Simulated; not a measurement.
# Absorption coefficient of PbI₂

PbI₂, trigonal, space group P3̄m1 (No. 164), with a = 4.555 Å and c = 6.977 Å. The response was computed with PBEsol, for independent particles, on a mesh of 9 × 9 × 5 k-points with the bands interpolated in between, with Gaussian lines of 0.17 eV full width. The curve follows from the dielectric function for the field across the optic axis.

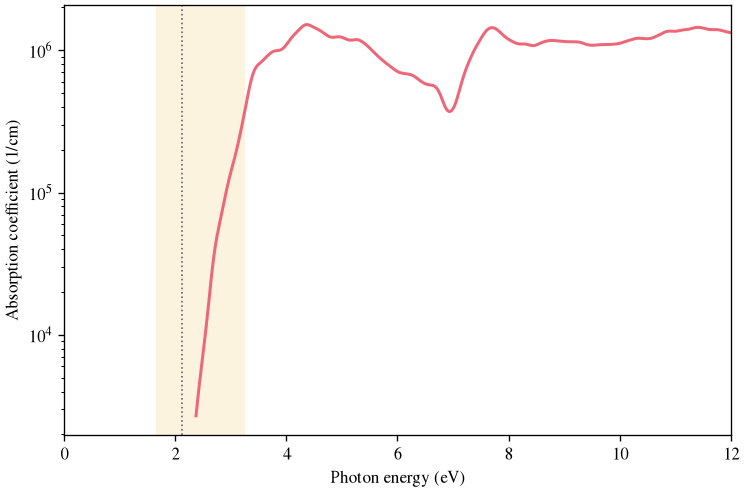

The dotted line marks the smallest vertical gap, 2.12 eV. The absorption curve is drawn from 2.4 eV on, since nearer the gap the width of the lines shapes it. At 3.5 eV the coefficient is 800000 per cm, so the intensity falls to 1/e within 12.5 nm. Visible light is shaded.

Excitons are missing, so measured absorption is stronger near its onset. Local fields are left out too. PBEsol as a rule gives too small a gap, while the missing spin–orbit coupling, sizeable for Pb and I, as a rule widens it.

The run (SCF, optical response and bands, PBEsol, PbI2, 3 atoms, k-mesh 6×6×4, cutoff 420 eV, dense mesh 9×9×5) took 61 s on 4 threads of Arm Neoverse V1, shared host.
